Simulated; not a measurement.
**BH4 (doublet): the correlation ladder at distance B1–H4 along a hydrogen transfer = 1.481 Å, cc-pVDZ**

Aim: climb from Hartree-Fock through coupled cluster and multireference methods for BH4 (doublet) at one geometry and basis, and see what each rung misses.

Computed with an electronic-structure code, Gaussian basis. Level: cc-pVDZ, core rule «outside noble gas», up to 1 orbitals frozen.

To be run: UHF; CCSD(T) on ROHF; CCSD(T) on UHF; BCCD(T) on ROHF; CISD; CCSDT(Q) on ROHF; CCSDT(Q) on UHF; CCSDTQ on ROHF; CCSDTQ on UHF; CASSCF and MRCISD+Q, 3 electrons in 3 orbitals; CASSCF and NEVPT2, 3 electrons in 3 orbitals; CASSCF and MRCISD+Q, 7 electrons in 8 orbitals; CASSCF and NEVPT2, 7 electrons in 8 orbitals; Full CI.

2 further runs of the same task are left out: 2 for a known fault of the program.

### Step 1. What is computed

The geometry derives from fragments relaxed apart (PBE0/def2-TZVP) and kept rigid, so it is no stationary point. A hydrogen atom is moved between rigid fragments.

5 atoms, charge 0, spin multiplicity 2.

Atoms are counted from 1 here; the program's logs count them from 0.

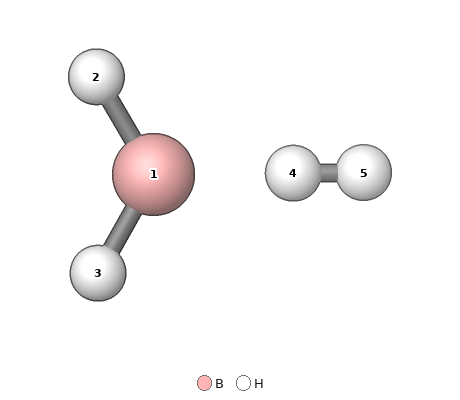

The geometry (boron pink, hydrogen white); atoms are numbered from 1 in the order of the file.

In the tables R marks a restricted open-shell determinant and U an unrestricted one; 'valence' is the active space of 7 electrons in 8 orbitals; 'pair' is the active space of 3 electrons in 3 orbitals; energies count from the table's Hartree-Fock row.

### Step 2. UHF

Input file in.yaml:

```yaml
crystal:
  periodic: [false, false, false]
  atoms:
    - {symbol: B, position_ang: [-0.170689, 0.000000, 0.000000]}
    - {symbol: H, position_ang: [-0.767422, 1.033571, 0.000000]}
    - {symbol: H, position_ang: [-0.767422, -1.033571, 0.000000]}
    - {symbol: H, position_ang: [1.310311, 0.000000, 0.000000]}
    - {symbol: H, position_ang: [2.055311, 0.000000, 0.000000]}
basis:
  gaussian: {orbitals: cc-pVDZ}
magnetization: {spin_polarized: true, initial_magnetization: 1}
hamiltonian: {xc: hf}
output: {orbitals: {seedname: orbitals}}
```

Launch:

```console
$ dft run in.yaml --threads 1 --pin off --events-out ev --progress --plain --max-ram 2816MiB --backend cpu
```

Standard output:

```text
Functional definition: HF
  name "HF"
  cite "Fock, Z. Phys. 61, 126 (1930) doi:10.1007/BF01340294"
  parent pbe
  exchange = exact_x
  correlation = 0
301 factors; integrals over basis functions are off by at most 9.9e-4 eV
mean field evaluation 1: about -729.5981 eV, gradient 8.1e0 eV
mean field evaluation 2: about -729.5979 eV, gradient 8.1e0 eV
mean field evaluation 4: about -730.3785 eV, gradient 7.9e-1 eV
mean field evaluation 8: about -730.3901 eV, gradient 1.9e-3 eV
mean field evaluation 16: about -730.1809 eV, gradient 6.9e-1 eV
mean field evaluation 32: about -729.6252 eV, gradient 2.5e0 eV
mean field -730.39014221 eV, -26.8413426500 hartree, gradient 1.4e-5 eV, S^2 0.767262; 4 other end points of the search recorded, 0 dependent functions left out
reference -730.39014221 eV, -26.8413426500 hartree; 5, 4 occupied and 29, 30 virtual orbitals, 301 factors
Total energy: -730.39014221 eV, -26.8413426500 hartree
```

Wall time 0.21 s (1 thread of AMD EPYC 7R13, shared host).

From the report: ⟨S²⟩ of the determinant 0.767 (pure doublet: 0.75).

### Step 3. CCSD(T) on ROHF

Changes to in.yaml since step 2:

```diff
@@ -10,4 +10,3 @@
   gaussian: {orbitals: cc-pVDZ}
-magnetization: {spin_polarized: true, initial_magnetization: 1}
-hamiltonian: {xc: hf}
-output: {orbitals: {seedname: orbitals}}
+magnetization: {spin_polarized: false, initial_magnetization: 1}
+correlation: {method: ccsd_t, electrons: outside_noble_gas}
```

Same command.

Standard output, cut to the lines that bear on the results:

```text
Functional definition: HF
  name "HF"
  cite "Fock, Z. Phys. 61, 126 (1930) doi:10.1007/BF01340294"
  parent pbe
[...]
301 factors; integrals over basis functions are off by at most 9.9e-4 eV
[...]
mean field -730.22758823 eV, -26.8353689012 hartree, gradient 1.3e-6 eV, S^2 0.750000; 6 other end points of the search recorded, 0 dependent functions left out
[...]
determinant -730.22758823 eV, -26.8353689012 hartree, with singles and doubles -733.91653129 eV, -26.9709350584 hartree
determinant -729.61111328 eV, -26.8127138648 hartree, with singles and doubles -733.40044210 eV, -26.9519691305 hartree
determinant -730.22758823 eV, -26.8353689012 hartree, with singles and doubles -733.91659654 eV, -26.9709374563 hartree
determinant -729.61111328 eV, -26.8127138648 hartree, with singles and doubles -733.40062937 eV, -26.9519760124 hartree
1 core orbitals not correlated: weight in the atoms' cores, before any rotation towards them, 1.000 or more for the frozen orbitals, at most 0.000 for the correlated occupied ones
reference -730.22758823 eV, -26.8353689012 hartree; 4, 3 occupied and 29, 30 virtual orbitals, 301 factors
second order -2.83529898 eV of doubles, -0.08738924 eV of singles
cycle   1  -3.68901144 eV  change   -3.1e-6 eV  update   1.8e-6
perturbative correction -0.05423751 eV, -0.0019931918 hartree
Total energy: -733.97083717 eV, -26.9729307628 hartree
```

Wall time 1.1 s (1 thread of AMD EPYC 7R13, shared host).

From the report: correlation -3.7432 eV; T1 0.019; largest double amplitude 0.04.

### Step 4. CCSD(T) on UHF

Changes to in.yaml since step 3:

```diff
@@ -10,3 +10,3 @@
   gaussian: {orbitals: cc-pVDZ}
-magnetization: {spin_polarized: false, initial_magnetization: 1}
+magnetization: {spin_polarized: true, initial_magnetization: 1}
 correlation: {method: ccsd_t, electrons: outside_noble_gas}
```

Launched as before.

Standard output, cut to the lines that bear on the results:

```text
Functional definition: HF
  name "HF"
  cite "Fock, Z. Phys. 61, 126 (1930) doi:10.1007/BF01340294"
  parent pbe
[...]
301 factors; integrals over basis functions are off by at most 9.9e-4 eV
[...]
mean field -730.39014221 eV, -26.8413426500 hartree, gradient 2.8e-6 eV, S^2 0.767262; 7 other end points of the search recorded, 0 dependent functions left out
determinant -730.39014221 eV, -26.8413426500 hartree, with singles and doubles -733.91828055 eV, -26.9709993425 hartree
determinant -729.72675694 eV, -26.8169636910 hartree, with singles and doubles -733.40207801 eV, -26.9520292489 hartree
determinant -730.39014221 eV, -26.8413426500 hartree, with singles and doubles -733.91833160 eV, -26.9710012186 hartree
determinant -729.72675694 eV, -26.8169636910 hartree, with singles and doubles -733.40228857 eV, -26.9520369871 hartree
1 core orbitals not correlated: weight in the atoms' cores, before any rotation towards them, 1.000 or more for the frozen orbitals, at most 0.000 for the correlated occupied ones
reference -730.39014221 eV, -26.8413426500 hartree; 4, 3 occupied and 29, 30 virtual orbitals, 301 factors
second order -2.75187203 eV of doubles, -0.00000000 eV of singles
cycle   1  -3.52819286 eV  change   -3.5e-6 eV  update   2.1e-6
perturbative correction -0.05210787 eV, -0.0019149290 hartree
Total energy: -733.97044294 eV, -26.9729162752 hartree
```

It took 1.1 s on 1 thread of AMD EPYC 7R13, shared host.

From the report: ⟨S²⟩ of the determinant 0.767 (pure doublet: 0.75); correlation -3.5803 eV; T1 0.011; largest double amplitude 0.04.

### Step 5. BCCD(T) on ROHF

Changes to in.yaml since step 4:

```diff
@@ -10,3 +10,3 @@
   gaussian: {orbitals: cc-pVDZ}
-magnetization: {spin_polarized: true, initial_magnetization: 1}
-correlation: {method: ccsd_t, electrons: outside_noble_gas}
+magnetization: {spin_polarized: false, initial_magnetization: 1}
+correlation: {method: bccd_t, electrons: outside_noble_gas}
```

Launched as before.

Standard output, cut to the lines that bear on the results:

```text
Functional definition: HF
  name "HF"
  cite "Fock, Z. Phys. 61, 126 (1930) doi:10.1007/BF01340294"
  parent pbe
[...]
301 factors; integrals over basis functions are off by at most 9.9e-4 eV
[...]
mean field -730.22758823 eV, -26.8353689012 hartree, gradient 1.3e-6 eV, S^2 0.750000; 6 other end points of the search recorded, 0 dependent functions left out
[...]
determinant -730.22758823 eV, -26.8353689012 hartree, with singles and doubles -733.91653129 eV, -26.9709350584 hartree
determinant -729.61111328 eV, -26.8127138648 hartree, with singles and doubles -733.40044210 eV, -26.9519691305 hartree
determinant -730.22758823 eV, -26.8353689012 hartree, with singles and doubles -733.91659654 eV, -26.9709374563 hartree
determinant -729.61111328 eV, -26.8127138648 hartree, with singles and doubles -733.40062937 eV, -26.9519760124 hartree
1 core orbitals not correlated: weight in the atoms' cores, before any rotation towards them, 1.000 or more for the frozen orbitals, at most 0.000 for the correlated occupied ones
reference -730.22758823 eV, -26.8353689012 hartree; 4, 3 occupied and 29, 30 virtual orbitals, 301 factors
second order -2.83529898 eV of doubles, -0.08738924 eV of singles
cycle   1  -3.69100013 eV  change   -2.0e-3 eV  update   3.1e-3
[...]
cycle   7  -3.68889529 eV  change   -4.2e-6 eV  update   5.2e-6
perturbative correction -0.05398743 eV, -0.0019840013 hartree
Total energy: -733.97047094 eV, -26.9729173041 hartree
```

It took 1.3 s on 1 thread of AMD EPYC 7R13, shared host.

From the report: correlation -3.7429 eV; largest double amplitude 0.04.

### Step 6. CISD

Changes to in.yaml since step 5:

```diff
@@ -11,2 +11,2 @@
 magnetization: {spin_polarized: false, initial_magnetization: 1}
-correlation: {method: bccd_t, electrons: outside_noble_gas}
+correlation: {active_space: {ras: {orbitals: [3, 1, 29], electrons: 7, max_holes: 2, max_particles: 2}, fixed_orbitals: true}}
```

Launched as before.

Standard output:

```text
Functional definition: HF
  name "HF"
  cite "Fock, Z. Phys. 61, 126 (1930) doi:10.1007/BF01340294"
  parent pbe
  exchange = exact_x
  correlation = 0
301 factors; integrals over basis functions are off by at most 9.9e-4 eV
mean field evaluation 1: about -729.5774 eV, gradient 9.5e0 eV
mean field evaluation 2: about -729.5771 eV, gradient 9.5e0 eV
mean field evaluation 4: about -730.2248 eV, gradient 4.8e-1 eV
mean field evaluation 8: about -730.2276 eV, gradient 2.2e-4 eV
mean field evaluation 16: about -729.6111 eV, gradient 2.7e-6 eV
mean field evaluation 32: about -729.6111 eV, gradient 2.7e-6 eV
mean field -730.22758823 eV, -26.8353689012 hartree, gradient 1.3e-6 eV, S^2 0.750000; 6 other end points of the search recorded, 0 dependent functions left out
reference -730.22758823 eV, -26.8353689012 hartree; 5, 4 occupied and 29, 30 virtual orbitals, 301 factors
state -733.77666320 eV, -26.9657950009 hartree
Total energy: -733.77666320 eV, -26.9657950009 hartree
```

Wall time 0.61 s (1 thread of AMD EPYC 7R13, shared host).

From the report: 6,194 determinants.

### Step 7. CCSDT(Q) on ROHF

Changes to in.yaml since step 6:

```diff
@@ -11,2 +11,2 @@
 magnetization: {spin_polarized: false, initial_magnetization: 1}
-correlation: {active_space: {ras: {orbitals: [3, 1, 29], electrons: 7, max_holes: 2, max_particles: 2}, fixed_orbitals: true}}
+correlation: {method: ccsdt_q, electrons: outside_noble_gas}
```

Same command.

Standard output, cut to the lines that bear on the results:

```text
Functional definition: HF
  name "HF"
  cite "Fock, Z. Phys. 61, 126 (1930) doi:10.1007/BF01340294"
  parent pbe
[...]
593 factors; integrals over basis functions are off by at most 2.1e-7 eV
[...]
mean field -730.22758800 eV, -26.8353688929 hartree, gradient 1.3e-6 eV, S^2 0.750000; 6 other end points of the search recorded, 0 dependent functions left out
[...]
determinant -730.22758800 eV, -26.8353688929 hartree, with singles and doubles -733.91651080 eV, -26.9709343053 hartree
determinant -729.61111379 eV, -26.8127138835 hartree, with singles and doubles -733.40042359 eV, -26.9519684502 hartree
determinant -730.22758800 eV, -26.8353688929 hartree, with singles and doubles -733.91657610 eV, -26.9709367050 hartree
determinant -729.61111379 eV, -26.8127138835 hartree, with singles and doubles -733.40061083 eV, -26.9519753312 hartree
1 core orbitals not correlated: weight in the atoms' cores, before any rotation towards them, 1.000 or more for the frozen orbitals, at most 0.000 for the correlated occupied ones
reference -730.22758800 eV, -26.8353688929 hartree; 4, 3 occupied and 29, 30 virtual orbitals, 593 factors
second order -2.83531392 eV of doubles, -0.08738930 eV of singles
cycle   1  -3.48743933 eV  change   -5.6e-1 eV  update   5.3e-2
[...]
cycle  14  -3.75708462 eV  change    4.0e-7 eV  update   1.3e-7
perturbative correction -0.00124541 eV, -0.0000457680 hartree
Total energy: -733.98591803 eV, -26.9734849739 hartree
```

It took 5 s on 1 thread of AMD EPYC 7R13, shared host.

From the report: correlation -3.7583 eV; T1 0.019; largest double amplitude 0.04.

### Step 8. CCSDT(Q) on UHF

Changes to in.yaml since step 7:

```diff
@@ -10,3 +10,3 @@
   gaussian: {orbitals: cc-pVDZ}
-magnetization: {spin_polarized: false, initial_magnetization: 1}
+magnetization: {spin_polarized: true, initial_magnetization: 1}
 correlation: {method: ccsdt_q, electrons: outside_noble_gas}
```

Launched as before.

Standard output, cut to the lines that bear on the results:

```text
Functional definition: HF
  name "HF"
  cite "Fock, Z. Phys. 61, 126 (1930) doi:10.1007/BF01340294"
  parent pbe
[...]
593 factors; integrals over basis functions are off by at most 2.1e-7 eV
[...]
mean field -730.39014200 eV, -26.8413426422 hartree, gradient 2.8e-6 eV, S^2 0.767262; 7 other end points of the search recorded, 0 dependent functions left out
determinant -730.39014200 eV, -26.8413426422 hartree, with singles and doubles -733.91825995 eV, -26.9709985855 hartree
determinant -729.72675748 eV, -26.8169637108 hartree, with singles and doubles -733.40205958 eV, -26.9520285719 hartree
determinant -730.39014200 eV, -26.8413426422 hartree, with singles and doubles -733.91831102 eV, -26.9710004622 hartree
determinant -729.72675748 eV, -26.8169637108 hartree, with singles and doubles -733.40227018 eV, -26.9520363110 hartree
1 core orbitals not correlated: weight in the atoms' cores, before any rotation towards them, 1.000 or more for the frozen orbitals, at most 0.000 for the correlated occupied ones
reference -730.39014200 eV, -26.8413426422 hartree; 4, 3 occupied and 29, 30 virtual orbitals, 593 factors
second order -2.75188636 eV of doubles, -0.00000000 eV of singles
cycle   1  -3.31092286 eV  change   -5.6e-1 eV  update   5.3e-2
[...]
cycle  14  -3.59465449 eV  change    4.4e-7 eV  update   1.6e-7
perturbative correction -0.00124682 eV, -0.0000458197 hartree
Total energy: -733.98604330 eV, -26.9734895777 hartree
```

Wall time 4.5 s (1 thread of AMD EPYC 7R13, shared host).

From the report: ⟨S²⟩ of the determinant 0.767 (pure doublet: 0.75); correlation -3.5959 eV; T1 0.011; largest double amplitude 0.04.

### Step 9. CCSDTQ on ROHF

Changes to in.yaml since step 8:

```diff
@@ -10,3 +10,3 @@
   gaussian: {orbitals: cc-pVDZ}
-magnetization: {spin_polarized: true, initial_magnetization: 1}
-correlation: {method: ccsdt_q, electrons: outside_noble_gas}
+magnetization: {spin_polarized: false, initial_magnetization: 1}
+correlation: {method: ccsdtq, electrons: outside_noble_gas}
```

Launch:

```console
$ dft run in.yaml --threads 2 --pin off --events-out ev --progress --plain --max-ram 16896MiB --backend cuda --devices 0, --max-vram 18GiB
```

Standard output, cut to the lines that bear on the results:

```text
Functional definition: HF
  name "HF"
  cite "Fock, Z. Phys. 61, 126 (1930) doi:10.1007/BF01340294"
  parent pbe
[...]
593 factors; integrals over basis functions are off by at most 2.1e-7 eV
[...]
mean field -730.22758800 eV, -26.8353688929 hartree, gradient 1.3e-6 eV, S^2 0.750000; 6 other end points of the search recorded, 0 dependent functions left out
[...]
determinant -730.22758800 eV, -26.8353688929 hartree, with singles and doubles -733.91651025 eV, -26.9709342853 hartree
determinant -729.61111379 eV, -26.8127138835 hartree, with singles and doubles -733.40042325 eV, -26.9519684379 hartree
determinant -730.22758800 eV, -26.8353688929 hartree, with singles and doubles -733.91657558 eV, -26.9709366860 hartree
determinant -729.61111379 eV, -26.8127138835 hartree, with singles and doubles -733.40061052 eV, -26.9519753200 hartree
1 core orbitals not correlated: weight in the atoms' cores, before any rotation towards them, 1.000 or more for the frozen orbitals, at most 0.000 for the correlated occupied ones
reference -730.22758800 eV, -26.8353688929 hartree; 4, 3 occupied and 29, 30 virtual orbitals, 593 factors
second order -2.83531392 eV of doubles, -0.08738930 eV of singles
cycle   1  -3.48744042 eV  change   -5.6e-1 eV  update   5.3e-2
[...]
cycle  13  -3.75856759 eV  change   -5.1e-8 eV  update   6.9e-7
Total energy: -733.98615559 eV, -26.9734937042 hartree
```

Wall time 10 s (1 × H100 (card shared with other runs) with 2 threads of AMD EPYC 7R13, shared host); peak host memory 0.85 GiB.

From the report: correlation -3.7586 eV; T1 0.019; largest double amplitude 0.04.

### Step 10. CCSDTQ on UHF

Changes to in.yaml since step 9:

```diff
@@ -10,3 +10,3 @@
   gaussian: {orbitals: cc-pVDZ}
-magnetization: {spin_polarized: false, initial_magnetization: 1}
+magnetization: {spin_polarized: true, initial_magnetization: 1}
 correlation: {method: ccsdtq, electrons: outside_noble_gas}
```

The command is unchanged.

Standard output, cut to the lines that bear on the results:

```text
Functional definition: HF
  name "HF"
  cite "Fock, Z. Phys. 61, 126 (1930) doi:10.1007/BF01340294"
  parent pbe
[...]
593 factors; integrals over basis functions are off by at most 2.1e-7 eV
[...]
mean field -730.39014200 eV, -26.8413426422 hartree, gradient 2.8e-6 eV, S^2 0.767262; 7 other end points of the search recorded, 0 dependent functions left out
determinant -730.39014200 eV, -26.8413426422 hartree, with singles and doubles -733.91825930 eV, -26.9709985615 hartree
determinant -729.72675748 eV, -26.8169637108 hartree, with singles and doubles -733.40205927 eV, -26.9520285605 hartree
determinant -730.39014200 eV, -26.8413426422 hartree, with singles and doubles -733.91831034 eV, -26.9710004374 hartree
determinant -729.72675748 eV, -26.8169637108 hartree, with singles and doubles -733.40226972 eV, -26.9520362943 hartree
1 core orbitals not correlated: weight in the atoms' cores, before any rotation towards them, 1.000 or more for the frozen orbitals, at most 0.000 for the correlated occupied ones
reference -730.39014200 eV, -26.8413426422 hartree; 4, 3 occupied and 29, 30 virtual orbitals, 593 factors
second order -2.75188636 eV of doubles, -0.00000000 eV of singles
cycle   1  -3.31092392 eV  change   -5.6e-1 eV  update   5.3e-2
[...]
cycle  13  -3.59614342 eV  change    8.1e-9 eV  update   8.6e-7
Total energy: -733.98628541 eV, -26.9734984752 hartree
```

Wall time 10 s (1 × H100 (card shared with other runs) with 2 threads of AMD EPYC 7R13, shared host); peak host memory 0.85 GiB.

From the report: ⟨S²⟩ of the determinant 0.767 (pure doublet: 0.75); correlation -3.5961 eV; T1 0.011; largest double amplitude 0.04.

### Step 11. CASSCF and MRCISD+Q, 3 electrons in 3 orbitals

Changes to in.yaml since step 10:

```diff
@@ -10,3 +10,3 @@
   gaussian: {orbitals: cc-pVDZ}
-magnetization: {spin_polarized: true, initial_magnetization: 1}
-correlation: {method: ccsdtq, electrons: outside_noble_gas}
+magnetization: {spin_polarized: false, initial_magnetization: 1}
+correlation: {method: fic_mrcisd_q, electrons: outside_noble_gas, active_space: {window: {electrons: 3, orbitals: 3}}}
```

Launch:

```console
$ dft run in.yaml --threads 1 --pin off --events-out ev --progress --plain --max-ram 2816MiB --backend cpu
```

Standard output, cut to the lines that bear on the results:

```text
Functional definition: HF
  name "HF"
  cite "Fock, Z. Phys. 61, 126 (1930) doi:10.1007/BF01340294"
  parent pbe
[...]
301 factors; integrals over basis functions are off by at most 9.9e-4 eV
[...]
mean field -730.22758823 eV, -26.8353689012 hartree, gradient 1.3e-6 eV, S^2 0.750000; 6 other end points of the search recorded, 0 dependent functions left out
reference -730.22758823 eV, -26.8353689012 hartree; 5, 4 occupied and 29, 30 virtual orbitals, 301 factors
state -730.76257537 eV, -26.8550293162 hartree
contracted CI cycle   1: correlation 0.00000000 eV, 0.0000000000 hartree, residual 1.41e1 eV
contracted CI cycle   2: correlation -2.97155980 eV, -0.1092028085 hartree, residual 2.31e0 eV
contracted CI cycle   3: correlation -3.05167241 eV, -0.1121468927 hartree, residual 5.43e-1 eV
contracted CI cycle   4: correlation -3.05667411 eV, -0.1123307015 hartree, residual 1.56e-1 eV
[...]
contracted CI cycle   5: correlation -3.21655168 eV, -0.1182060941 hartree, residual 6.57e-2 eV
contracted CI cycle   6: correlation -3.21663268 eV, -0.1182090708 hartree, residual 2.99e-2 eV
contracted CI cycle   7: correlation -3.21664878 eV, -0.1182096622 hartree, residual 1.18e-2 eV
contracted CI cycle   8: correlation -3.21665177 eV, -0.1182097724 hartree, residual 5.26e-3 eV
contracted CI cycle   9: correlation -3.21665240 eV, -0.1182097955 hartree, residual 2.51e-3 eV
contracted CI cycle  10: correlation -3.21665254 eV, -0.1182098004 hartree, residual 1.03e-3 eV
state -730.58861268 eV, -26.8486363054 hartree; corrected -734.00518059 eV, -26.9741928602 hartree
state -730.58861268 eV, -26.8486363054 hartree; corrected -734.00518059 eV, -26.9741928602 hartree
the orbitals are reached from a further start. From the first start the search ends at -730.76257537 eV, -26.8550293162 hartree
WARN: the results are in doubt because another end's mean lies 0.174 eV lower, and its corrected mean 0.010 eV higher
Total energy: -734.00518059 eV, -26.9741928602 hartree
In doubt: another end's mean lies 0.174 eV lower, and its corrected mean 0.010 eV higher
```

It took 0.64 s on 1 thread of AMD EPYC 7R13, shared host.

From the report: 9 determinants; active occupations 1.98, 1.00, 0.02. Mind the lines of doubt at the end of the log.

[end of part 1 of 2]
